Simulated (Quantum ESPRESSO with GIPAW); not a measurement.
# Reading a static ¹⁹F powder pattern: TiOF₂

TiOF₂ (space group P4₂/mmc, No. 131). GIPAW with PBEsol, as programmed for Quantum ESPRESSO, gave the shielding tensors, after the atoms had been relaxed in the given cell. The plot shows what one of the F sites, F(2), would give in a powder that doesn't spin, from the shielding tensor alone; couplings to other nuclei are left out, and 7.0 ppm of broadening is added. No reference line is used, so all values count from the isotropic shift.

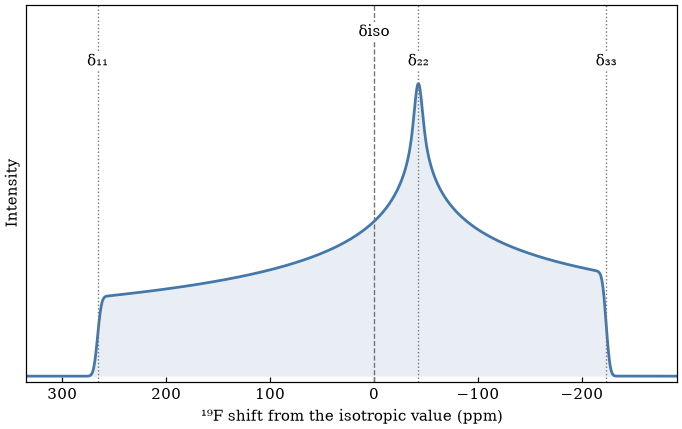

F(2) has two Ti at 1.90 Å. The pattern's two ends give δ₁₁ = 266.1 ppm and δ₃₃ = −223.4 ppm, its peak δ₂₂ = −42.6 ppm. The span is 489.5 ppm. Fast spinning at the magic angle would gather all this into one line at zero, the mean of the three. The structure is taken as given: this run doesn't tell whether it is the form that the compound takes at room conditions.

Values given without a source come from calculations.

Measured cost of this study's runs, whether or not they are used above (PBEsol, TiOF2, 8 atoms, k-mesh 7×7×4, cutoff 60 Ry), all on 4 MPI ranks of Arm Neoverse V1, shared host:

| program | run | wall time |
| --- | --- | --- |
| Quantum ESPRESSO | SCF | 1.8 min |
| Quantum ESPRESSO's gipaw.x | NMR shieldings | 14 min |

Each time is that of one step. Some steps read the files of earlier runs, which need not all be listed here.

[This study's Quantum ESPRESSO runs used a patched development version (8.0dev).]
